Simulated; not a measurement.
# Geometry relaxation, with input and output: MnO2 (part 1 of 2)

The run: geometry relaxation of MnO2 (6 atoms in the cell). Method and program: DFT PBEsol, scalar-relativistic, plane waves, PAW, spin-polarised.

The structure was made by swapping elements on the sites of another compound; it need not be a known phase. It belongs to a series of runs on one base structure; here: Pb -> Mn on all its sites, cell and atoms relaxed. Figures and captions count atoms from 1; the log counts them from 0 in places.

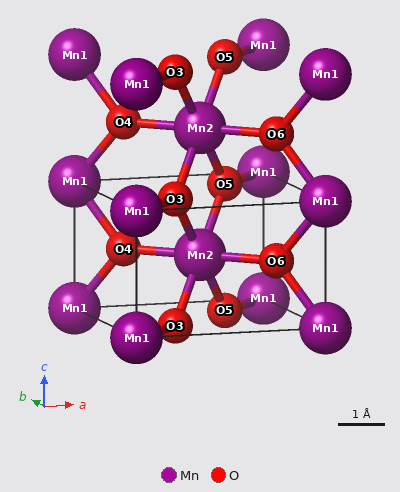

The structure as given in the input (ball-and-stick view of the cell of the calculation, repeated 1 × 1 × 2, seen slightly off an axis; atoms are numbered from 1 in the order of the input). An atom can appear more than once, as a periodic image. Near neighbours in the periodic cell (some may lie outside the picture): Mn has 6 O at 1.87 to 1.89 Å; O has 3 Mn at 1.87 to 1.89 Å.

Summary

| quantity | value |
| --- | --- |
| outcome | converged |
| space group (tolerance 0.01 Å) | P4₂/mnm (136) |
| electrons treated | 54 |
| free energy | −9980.9132 eV |
| Fermi energy | 11.134 eV |
| gap on the k-point mesh | none (metallic) |
| net moment of the cell | 5.97 μB |
| integrated absolute moment | 6.10 μB |
| pressure | 0.00 GPa |
| final volume | 54.90 Å³ |
| largest force (length of the vector) at the end | 0.001 eV/Å |
| final cell | a = 4.396 Å, b = 4.396 Å, c = 2.841 Å, α = 90.00°, β = 90.00°, γ = 90.00° |
| hardware | 1 thread of Intel Xeon @ 2.90GHz (Ice Lake), 16 GiB of memory available, shared host |
| wall time | 2.5 min |
| peak memory | 0.65 GiB |

Remarks

The electronic state found may not be the lowest one. Warnings of the run: another magnetic order may lie lower.

Input file
```yaml
crystal:
  lattice:
    - [4.3960144647, 0.0, 0.0]
    - [0.0, 4.3960144647, 0.0]
    - [0.0, 0.0, 2.8390046906]
  atoms:
    - { symbol: Mn, position: [0.0, 0.0, 0.0], spin: 2.56 }
    - { symbol: Mn, position: [0.5, 0.5, 0.5], spin: 2.56 }
    - { symbol: O, position: [0.3047099237, 0.3047099237, 0.0], spin: 0.12 }
    - { symbol: O, position: [0.1952900763, 0.8047099237, 0.5], spin: 0.12 }
    - { symbol: O, position: [0.6952900763, 0.6952900763, 0.0], spin: 0.12 }
    - { symbol: O, position: [0.8047099237, 0.1952900763, 0.5], spin: 0.12 }
basis:
  ecutwfc: 420
kpoints:
  mp_grid: { grid: [8, 8, 12] }
hamiltonian:
  xc: pbesol
scf:
  occupations: { method: gaussian, width: 0.1 }
output:
  forces: true
  stress: true
  eigenvalues: true
  populations: true
  write_density: true
  write_potential: true
  elf: true
  volumetric_format: npy
magnetization:
  spin_polarized: true
relax:
  adjacent_minimum: "off"
  f_tol: 0.01
  max_steps: 60
  cell: { stress_tol: 0.1 }
```

Run as:
```bash
dft run input.yaml --threads 1 --pin off --max-ram 2560MiB --backend cpu --events-out ev --progress --plain --runs-dir out
```

The program's output
```
Engine: dft, x86_64-unknown-linux-gnu
Pseudopotentials: kind: paw
Pseudopotential: Mn, paw, valence charge 15, recommended cutoff 420 eV (normal), Mn.paw
Pseudopotential: O, paw, valence charge 6, recommended cutoff 420 eV (normal), O.paw
Functional definition: PBEsol
  exchange = pbesol_x
  correlation = pbesol_c
Crystal: 6 atoms, lattice volume = 54.864 Å³
Basis set: ecut = 420 eV, 1065 PW (Γ), exchange–correlation on 60×60×40 points (8 copies of the dense FFT grid, shifted against one another)
Bands: 36, of which v1, the nominal top of the filled ones, is band 27 counted from 1 (26 counted from 0)
Symmetry: 16 space group operations
Space group: P42/mnm (ITA 136), of the structure as read, at distance tolerance 3.8e-5 Å
Magnetic group: BNS 136.495 (UNI 1155), of the structure as read, at distance tolerance 3.8e-5 Å
k-points: 105 of 768
Non-local potential: Mn, projectors of the file, l = 0: 3, l = 1: 2, l = 2: 3, l = 3: 1
Non-local potential: O, projectors of the file, l = 0: 2, l = 1: 2, l = 2: 1
PAW form: soft (Blöchl's): semilocal exchange-correlation on the pseudo side does not see the compensation charge
PAW frozen core: Mn, regenerated for the run's functional, and the local potential with it (the file was generated under x = pbe(κ = 0.804, μ = 0.2195149727645171), c = pbe(β = 0.06672455060314922))
PAW frozen core: O, regenerated for the run's functional, and the local potential with it (the file was generated under x = pbe(κ = 0.804, μ = 0.2195149727645171), c = pbe(β = 0.06672455060314922))
PAW one-centre angular grid: Mn, 590 points (default); XC on 64 Gauss nodes
PAW one-centre angular grid: O, 110 points (default); XC on 64 Gauss nodes
Initial density: superposition of atomic densities (chi_scale 0.1, normalization cell, long waves kept (reshape's long-wave potential 0.00 eV rms))
Starting moments: Σ|m| = 5.6 μB on 6 of 6 sites
Initial wavefunctions: pseudopotential atomic-orbital guess
Functional: x = pbesol(κ = 0.804, μ = 0.12345679012345678), c = pbesol(β = 0.046)
SCF iter   1: F=—  HF=-9972.918476 eV  |F-HF|=—  |Δ(HF+E_count)|=         —  Δρ=9.07e-2 (↑9.07e-2 ↓5.95e-2)  dr2=1.01e1  dr2_m=4.57e-1  M=5.198 μB ∫|m|=5.323 μB  β_m=0.30  ethr=3.10e-3  ⟨swp⟩=5.5  Hψ=25885  notcnv=0
Mixer restart at iter 1: flushing history
preconditioner: auto → Kerker (q_TF=auto, 2.721 Å⁻¹)  [metal: Δε(μ)=0.000 eV  Ē_g=10.920 eV  σ=0.100 eV  W_gap=0.00  n_scr=18 (ndim 8)  ℏωp=30.9 eV  f_vac=0.000  D(μ)=4.88/eV (n_scr^D=62)]
spin=Collinear: Kerker preconditioning applied to the charge; magnetization (m = ρ↑ − ρ↓) channel mixes plain (no charge-response kernel on spin).
SCF iter   2: F=—  HF=-9975.402660 eV  |F-HF|=—  |Δ(HF+E_count)|=    2.48e0  Δρ=4.42e-2 (↑4.42e-2 ↓2.85e-2)  dr2=2.17e0  dr2_m=2.15e-1  M=5.201 μB ∫|m|=5.300 μB  β_m=0.40  ethr=3.10e-3  ⟨swp⟩=3.2  Hψ=16938  notcnv=0  defer=366
SCF iter   3: F=—  HF=-9979.157847 eV  |F-HF|=—  |Δ(HF+E_count)|=    3.76e0  Δρ=2.23e-2 (↑2.23e-2 ↓1.55e-2)  dr2=3.83e-1  dr2_m=6.68e-2  M=5.321 μB ∫|m|=5.391 μB  β_m=0.70  ethr=3.10e-3  ⟨swp⟩=2.0  Hψ=10185  notcnv=0  defer=373
SCF iter   4: F=—  HF=-9980.817567 eV  |F-HF|=—  |Δ(HF+E_count)|=    1.66e0  Δρ=1.79e-2 (↑7.95e-3 ↓1.79e-2)  dr2=1.99e-1  dr2_m=4.16e-2  M=5.705 μB ∫|m|=5.758 μB  β_m=0.85  ethr=7.08e-4  ⟨swp⟩=2.6  Hψ=14103  notcnv=0  defer=384
SCF iter   5: F=—  HF=-9980.924077 eV  |F-HF|=—  |Δ(HF+E_count)|=         —  Δρ=1.39e-2 (↑1.39e-2 ↓2.95e-3)  dr2=5.49e-2  dr2_m=2.75e-2  M=5.965 μB ∫|m|=6.069 μB  β_m=0.85  ethr=3.68e-4  ⟨swp⟩=2.9  Hψ=15648  notcnv=0  defer=385
Mixer restart at iter 5: flushing history
SCF iter   6: F=—  HF=-9980.919616 eV  |F-HF|=—  |Δ(HF+E_count)|=   4.46e-3  Δρ=3.79e-3 (↑3.79e-3 ↓3.65e-3)  dr2=1.80e-2  dr2_m=2.66e-4  M=5.964 μB ∫|m|=6.067 μB  β_m=0.74  ethr=1.02e-4  ⟨swp⟩=2.1  Hψ=15787  notcnv=0  defer=387
SCF iter   7: F=—  HF=-9980.913238 eV  |F-HF|=—  |Δ(HF+E_count)|=   6.38e-3  Δρ=1.84e-3 (↑1.84e-3 ↓4.71e-4)  dr2=1.11e-3  dr2_m=5.00e-4  M=5.968 μB ∫|m|=6.077 μB  β_m=0.79  ethr=3.32e-5  ⟨swp⟩=2.0  Hψ=14355  notcnv=0  defer=384
SCF iter   8: F=—  HF=-9980.913142 eV  |F-HF|=—  |Δ(HF+E_count)|=   9.61e-5  Δρ=3.49e-4 (↑3.49e-4 ↓2.16e-4)  dr2=4.55e-5  dr2_m=2.90e-5  M=5.968 μB ∫|m|=6.079 μB  β_m=0.86  ethr=2.06e-6  ⟨swp⟩=2.6  Hψ=12432  notcnv=0  defer=386
SCF iter   9: F=—  HF=-9980.913183 eV  |F-HF|=—  |Δ(HF+E_count)|=   4.11e-5  Δρ=1.01e-4 (↑6.49e-5 ↓1.01e-4)  dr2=9.88e-6  dr2_m=6.73e-7  M=5.969 μB ∫|m|=6.079 μB  β_m=0.93  ethr=8.42e-8  ⟨swp⟩=2.0  Hψ=13211  notcnv=0  defer=386
SCF iter  10: F=—  HF=-9980.913185 eV  |F-HF|=—  |Δ(HF+E_count)|=   1.82e-6  Δρ=2.35e-5 (↑2.35e-5 ↓1.55e-5)  dr2=6.30e-7  dr2_m=1.80e-8  M=5.969 μB ∫|m|=6.080 μB  β_m=0.91  ethr=1.83e-8  ⟨swp⟩=2.4  Hψ=12241  notcnv=0  defer=386
SCF iter  11: F=—  HF=-9980.913185 eV  |F-HF|=—  |Δ(HF+E_count)|=   2.99e-7  Δρ=1.54e-5 (↑1.29e-5 ↓1.54e-5)  dr2=4.23e-7  dr2_m=2.07e-9  M=5.969 μB ∫|m|=6.080 μB  β_m=0.96  ethr=1.17e-9  ⟨swp⟩=2.0  Hψ=9902  notcnv=0  defer=386
SCF iter  12: F=—  HF=-9980.913185 eV  |F-HF|=—  |Δ(HF+E_count)|=   3.35e-8  Δρ=2.32e-6 (↑2.32e-6 ↓1.84e-6)  dr2=1.27e-8  dr2_m=4.83e-10  M=5.969 μB ∫|m|=6.080 μB  β_m=0.98  ethr=7.83e-10  ⟨swp⟩=2.2  Hψ=11761  notcnv=0  defer=386
SCF iter  13: F=-9980.913185 eV  HF=-9980.913185 eV  |F-HF|=1.08e-9  |Δ(HF+E_count)|=   1.38e-9  Δρ=1.37e-6 (↑6.67e-7 ↓1.37e-6)  dr2=1.91e-9  dr2_m=1.13e-10  M=5.969 μB ∫|m|=6.080 μB  ethr=2.35e-11  ⟨swp⟩=10.5  Hψ=44221  notcnv=0
SCF 1 converged in 13 iterations: F = -9980.913185 eV  dr2 = 1.91e-9
  greatest PAW one-centre occupation: 1.000 electrons in one spin orbital (limit 2), on the Mn atom at site 1 (counted from 0), in its partial waves of l = 0
relax step   1: F+E_penalty+E_count = -9980.91318531 eV  Δ(F+E_penalty+E_count) = +0.000e0 eV  max|allowed force component| = 1.291e-3 eV/Å  Δτ_max = 0.0000 Å  P = +0.186 GPa  Ω = 54.864 Å³  (13 SCF iters, dr2 threshold 1.00e-7 eV, accepted)
Crystal: 6 atoms, lattice volume = 54.882 Å³
Initial density: handed on by an earlier stage of this run
Starting moments: Σ|m| = 5.6 μB on 6 of 6 sites; this step starts from the density that it was given
Initial wavefunctions: those handed on with the density
iter 1 solved again at ethr=1.47e-8 eV; its pass at ethr=3.10e-3 eV (dr2=7.93e-6 eV) is discarded
SCF iter   1: F=—  HF=-9980.913115 eV  |F-HF|=—  |Δ(HF+E_count)|=         —  Δρ=1.23e-4 (↑1.23e-4 ↓5.54e-5)  dr2=8.21e-6  dr2_m=1.56e-6  M=5.969 μB ∫|m|=6.081 μB  β_m=0.65  ethr=1.47e-8  ⟨swp⟩=2.2  Hψ=31567  notcnv=0
preconditioner: auto → none  [metal: Δε(μ)=0.003 eV  Ē_g=11.117 eV  σ=0.100 eV  W_gap=0.01  n_scr=8 (ndim 8)  ℏωp=30.9 eV  f_vac=0.019  D(μ)=0.69/eV (n_scr^D=4)]
SCF iter   2: F=—  HF=-9980.913119 eV  |F-HF|=—  |Δ(HF+E_count)|=   4.01e-6  Δρ=6.82e-5 (↑6.82e-5 ↓6.78e-5)  dr2=6.87e-6  dr2_m=1.95e-7  M=5.969 μB ∫|m|=6.081 μB  β_m=0.36  ethr=1.47e-8  ⟨swp⟩=2.0  Hψ=13232  notcnv=0
SCF iter   3: F=—  HF=-9980.913119 eV  |F-HF|=—  |Δ(HF+E_count)|=   1.96e-7  Δρ=3.40e-5 (↑3.40e-5 ↓2.94e-5)  dr2=2.20e-7  dr2_m=3.59e-7  M=5.969 μB ∫|m|=6.081 μB  β_m=0.68  ethr=1.27e-8  ⟨swp⟩=2.1  Hψ=11271  notcnv=0
SCF iter   4: F=—  HF=-9980.913123 eV  |F-HF|=—  |Δ(HF+E_count)|=   3.55e-6  Δρ=2.09e-5 (↑5.49e-6 ↓2.09e-5)  dr2=2.05e-7  dr2_m=7.23e-8  M=5.969 μB ∫|m|=6.081 μB  β_m=0.84  ethr=4.07e-10  ⟨swp⟩=2.1  Hψ=13214  notcnv=0
SCF iter   5: F=-9980.913123 eV  HF=-9980.913123 eV  |F-HF|=7.97e-8  |Δ(HF+E_count)|=   6.10e-7  Δρ=1.18e-5 (↑1.18e-5 ↓8.77e-6)  dr2=8.73e-8  dr2_m=1.93e-8  M=5.970 μB ∫|m|=6.081 μB  ethr=3.79e-10  ⟨swp⟩=5.9  Hψ=45887  notcnv=0
SCF 2 converged in 5 iterations: F = -9980.913123 eV  dr2 = 8.73e-8
relax step   2: F+E_penalty+E_count = -9980.91312316 eV  Δ(F+E_penalty+E_count) = +6.215e-5 eV  max|allowed force component| = 1.199e-3 eV/Å  Δτ_max = 0.0003 Å  P = +0.092 GPa  Ω = 54.882 Å³  energy of the carried Pulay correction = -1.063e-4 eV  (5 SCF iters, dr2 threshold 3.60e-7 eV, accepted)
Crystal: 6 atoms, lattice volume = 54.901 Å³
iter 1 solved again at ethr=1.28e-8 eV; its pass at ethr=3.10e-3 eV (dr2=6.92e-6 eV) is discarded
SCF iter   1: F=—  HF=-9980.913022 eV  |F-HF|=—  |Δ(HF+E_count)|=         —  Δρ=9.92e-5 (↑9.92e-5 ↓4.64e-5)  dr2=7.32e-6  dr2_m=7.38e-7  M=5.970 μB ∫|m|=6.082 μB  β_m=0.65  ethr=1.28e-8  ⟨swp⟩=2.0  Hψ=31478  notcnv=0
preconditioner: auto → none  [metal: Δε(μ)=0.019 eV  Ē_g=11.114 eV  σ=0.100 eV  W_gap=0.11  n_scr=8 (ndim 8)  ℏωp=30.9 eV  f_vac=0.019  D(μ)=0.68/eV (n_scr^D=4)]
SCF iter   2: F=—  HF=-9980.913026 eV  |F-HF|=—  |Δ(HF+E_count)|=   3.44e-6  Δρ=6.72e-5 (↑6.72e-5 ↓6.24e-5)  dr2=6.74e-6  dr2_m=8.38e-8  M=5.970 μB ∫|m|=6.082 μB  β_m=0.33  ethr=1.28e-8  ⟨swp⟩=2.0  Hψ=13270  notcnv=0
SCF iter   3: F=—  HF=-9980.913025 eV  |F-HF|=—  |Δ(HF+E_count)|=   2.56e-7  Δρ=2.26e-5 (↑2.08e-5 ↓2.26e-5)  dr2=1.58e-7  dr2_m=1.68e-7  M=5.970 μB ∫|m|=6.082 μB  β_m=0.67  ethr=1.25e-8  ⟨swp⟩=2.3  Hψ=12273  notcnv=0
SCF iter   4: F=—  HF=-9980.913029 eV  |F-HF|=—  |Δ(HF+E_count)|=   3.33e-6  Δρ=2.02e-5 (↑4.51e-6 ↓2.02e-5)  dr2=1.99e-7  dr2_m=6.66e-8  M=5.970 μB ∫|m|=6.082 μB  β_m=0.83  ethr=2.93e-10  ⟨swp⟩=2.0  Hψ=13216  notcnv=0
SCF iter   5: F=—  HF=-9980.913029 eV  |F-HF|=—  |Δ(HF+E_count)|=   6.45e-7  Δρ=1.47e-5 (↑1.47e-5 ↓7.28e-6)  dr2=1.75e-7  dr2_m=1.05e-8  M=5.970 μB ∫|m|=6.083 μB  β_m=0.69  ethr=2.93e-10  ⟨swp⟩=2.5  Hψ=14065  notcnv=0
SCF iter   6: F=—  HF=-9980.913029 eV  |F-HF|=—  |Δ(HF+E_count)|=   4.86e-8  Δρ=2.79e-6 (↑2.79e-6 ↓2.22e-6)  dr2=1.12e-8  dr2_m=4.18e-10  M=5.970 μB ∫|m|=6.083 μB  β_m=0.74  ethr=2.93e-10  ⟨swp⟩=2.5  Hψ=12952  notcnv=0
SCF iter   7: F=-9980.913029 eV  HF=-9980.913029 eV  |F-HF|=2.49e-8  |Δ(HF+E_count)|=   3.31e-8  Δρ=4.63e-6 (↑2.58e-6 ↓4.63e-6)  dr2=2.73e-8  dr2_m=7.03e-10  M=5.970 μB ∫|m|=6.083 μB  ethr=2.08e-11  ⟨swp⟩=5.0  Hψ=42211  notcnv=0
SCF 3 converged in 7 iterations: F = -9980.913029 eV  dr2 = 2.73e-8
  greatest PAW one-centre occupation: 1.000 electrons in one spin orbital (limit 2), on the Mn atom at site 0 (counted from 0), in its partial waves of l = 0
relax step   3: F+E_penalty+E_count = -9980.91302940 eV  Δ(F+E_penalty+E_count) = +9.375e-5 eV  max|allowed force component| = 4.495e-4 eV/Å  Δτ_max = 0.0001 Å  P = -0.003 GPa  Ω = 54.901 Å³  energy of the carried Pulay correction = -2.112e-4 eV  (7 SCF iters, dr2 threshold 8.17e-8 eV, accepted)
Initial wavefunctions: pseudopotential atomic-orbital guess (no wavefunctions were taken with the density)
iter 1 solved again at ethr=1.07e-7 eV; its pass at ethr=3.10e-3 eV (dr2=5.79e-5 eV) is discarded
SCF iter   1: F=—  HF=-9980.913220 eV  |F-HF|=—  |Δ(HF+E_count)|=         —  Δρ=4.42e-6 (↑4.42e-6 ↓4.24e-6)  dr2=8.81e-9  dr2_m=1.28e-10  M=5.970 μB ∫|m|=6.083 μB  β_m=0.65  ethr=1.07e-7  ⟨swp⟩=3.1  Hψ=46483  notcnv=0
eigensolver tolerance schedule: the retry pair's looser diagonalisation over-reported the residual by 6567.78 of it (diagonalisation noise at 0.29 of the residual, at the tolerance the schedule requests for it); recorded, not acted on — ethr = c·dr2/N_el stays at c = 1.0e-1
preconditioner: auto → none  [metal: Δε(μ)=0.019 eV  Ē_g=11.114 eV  σ=0.100 eV  W_gap=0.11  n_scr=8 (ndim 8)  ℏωp=30.9 eV  f_vac=0.019  D(μ)=0.67/eV (n_scr^D=4)]
SCF iter   2: F=—  HF=-9980.913220 eV  |F-HF|=—  |Δ(HF+E_count)|=   5.23e-7  Δρ=3.04e-6 (↑3.04e-6 ↓1.95e-6)  dr2=8.91e-9  dr2_m=2.42e-10  M=5.970 μB ∫|m|=6.083 μB  β_m=0.38  ethr=1.63e-11  ⟨swp⟩=2.9  Hψ=15945  notcnv=0
SCF iter   3: F=—  HF=-9980.913220 eV  |F-HF|=—  |Δ(HF+E_count)|=   4.33e-9  Δρ=1.45e-6 (↑1.45e-6 ↓1.33e-6)  dr2=6.75e-10  dr2_m=2.78e-11  M=5.970 μB ∫|m|=6.083 μB  β_m=0.58  ethr=1.63e-11  ⟨swp⟩=2.2  Hψ=11492  notcnv=0
SCF iter   4: F=—  HF=-9980.913220 eV  |F-HF|=—  |Δ(HF+E_count)|=   6.38e-9  Δρ=7.94e-7 (↑2.93e-7 ↓7.94e-7)  dr2=4.30e-10  dr2_m=7.62e-11  M=5.970 μB ∫|m|=6.083 μB  β_m=0.79  ethr=1.25e-12  ⟨swp⟩=2.1  Hψ=12909  notcnv=0
SCF iter   5: F=—  HF=-9980.913220 eV  |F-HF|=—  |Δ(HF+E_count)|=   1.50e-9  Δρ=4.14e-7 (↑1.43e-7 ↓4.14e-7)  dr2=8.96e-11  dr2_m=2.68e-11  M=5.970 μB ∫|m|=6.083 μB  β_m=0.89  ethr=1.00e-12  ⟨swp⟩=2.0  Hψ=11555  notcnv=0
SCF iter   6: F=-9980.913220 eV  HF=-9980.913220 eV  |F-HF|=1.64e-10  |Δ(HF+E_count)|=  3.62e-10  Δρ=3.31e-7 (↑3.31e-7 ↓2.79e-7)  dr2=1.63e-10  dr2_m=1.18e-12  M=5.970 μB ∫|m|=6.083 μB  ethr=1.00e-12  ⟨swp⟩=4.2  Hψ=38475  notcnv=0
SCF 4 converged in 6 iterations: F = -9980.913220 eV  dr2 = 1.63e-10
relax step   4: F+E_penalty+E_count = -9980.91322018 eV  Δ(F+E_penalty+E_count) = -1.908e-4 eV  max|allowed force component| = 4.586e-4 eV/Å  Δτ_max = 0.0000 Å  P = +0.003 GPa  Ω = 54.901 Å³  stress off target by 1.95e-2 GPa  SCF on the basis re-selected at this cell (its energy is not comparable with the rows above)  (6 SCF iters)
```
